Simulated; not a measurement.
# Neighbours in MgSc₂S₄, shell by shell

MgSc₂S₄, cubic, space group Fd3̄m (No. 227), a = 10.697 Å. This is the relaxed structure, by PBE.

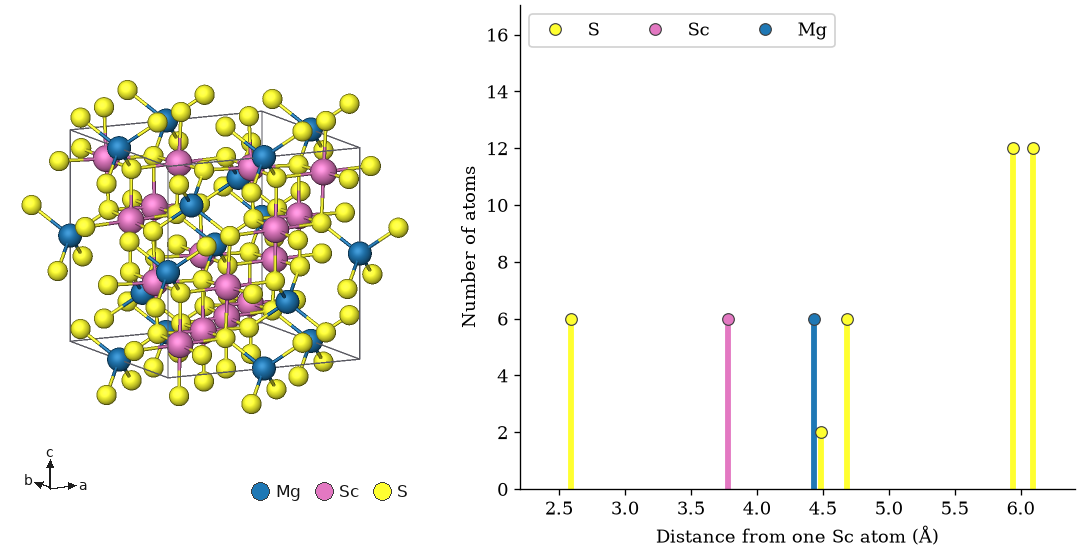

Counting outward from one Sc, the atoms come in shells: 6 S at 2.59 Å, 6 Sc at 3.78 Å, 6 Mg at 4.43 Å and 2 S at 4.48 Å. These are the distances at which a pair distribution function of the crystal peaks. The nearest other Sc atoms lie 3.78 Å away, 1.46 times as far as the first shell.

| distance (Å) | element | atoms |
| --- | --- | --- |
| 2.592 | S | 6 |
| 3.782 | Sc | 6 |
| 4.435 | Mg | 6 |
| 4.484 | S | 2 |
| 4.684 | S | 6 |
| 5.943 | S | 12 |
| 6.095 | S | 12 |

Whether MgSc₂S₄ takes this structure at room conditions isn't tested here.

Run time: 77 s on 1 thread of AMD EPYC 7R13 (Zen 3), shared host (cell relaxation, PBE, MgSc2S4, 14 atoms, k-mesh 5×5×5, cutoff 420 eV).
